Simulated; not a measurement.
# LiCl: phonon dispersion

LiCl (space group Fm3̄m, No. 225), with a = 5.150 Å. Frequencies computed with PBE by density-functional perturbation theory on 4 × 4 × 4 wavevectors (a plane-wave cutoff of 420 eV and 8 × 8 × 8 k-points), at the computed lattice constants. The density of states beside it is slightly smoothed.

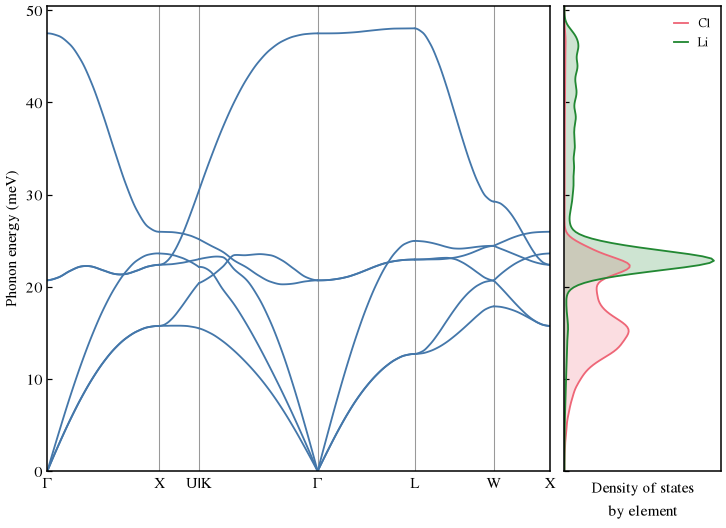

The primitive cell holds two atoms, which makes six branches: three acoustic ones and three optical ones. In the lowest 30 % of the frequency range Cl has 93 % of the density of states, in the highest quarter Li has 94 %. Half of the modes lie below 22.1 meV, and the density of states is highest near 22.6 meV. The slopes of the acoustic branches next to Γ give speeds of sound towards X of 3.5 km/s for the two transverse waves and 5.1 km/s for the longitudinal one. With these modes the heat capacity at 300 K is 93 % of the Dulong–Petit value. The zero-point energy comes to 33.6 meV per atom. Close to Γ the long-range electric field of the longitudinal optical vibrations matters: towards X the highest mode starts at 47.5 meV, while without that field no zone-centre mode would lie above 20.7 meV.

| point | frequencies (meV) |
| --- | --- |
| Γ | 0.0 (3×), 20.7 (2×), 47.5 |
| X | 15.8 (2×), 22.4 (2×), 23.6, 26.0 |
| U, K | 15.5, 20.4, 22.2, 23.0, 25.2, 30.4 |
| L | 12.7 (2×), 23.0 (2×), 25.0, 48.0 |
| W | 17.9, 20.7 (2×), 24.4 (2×), 29.2 |

Measured cost: 26 s on 4 threads of Arm Neoverse V2, shared host (DFPT phonons, PBE, LiCl, 2 atoms, k-mesh 8×8×8, cutoff 420 eV, q-mesh 4×4×4).
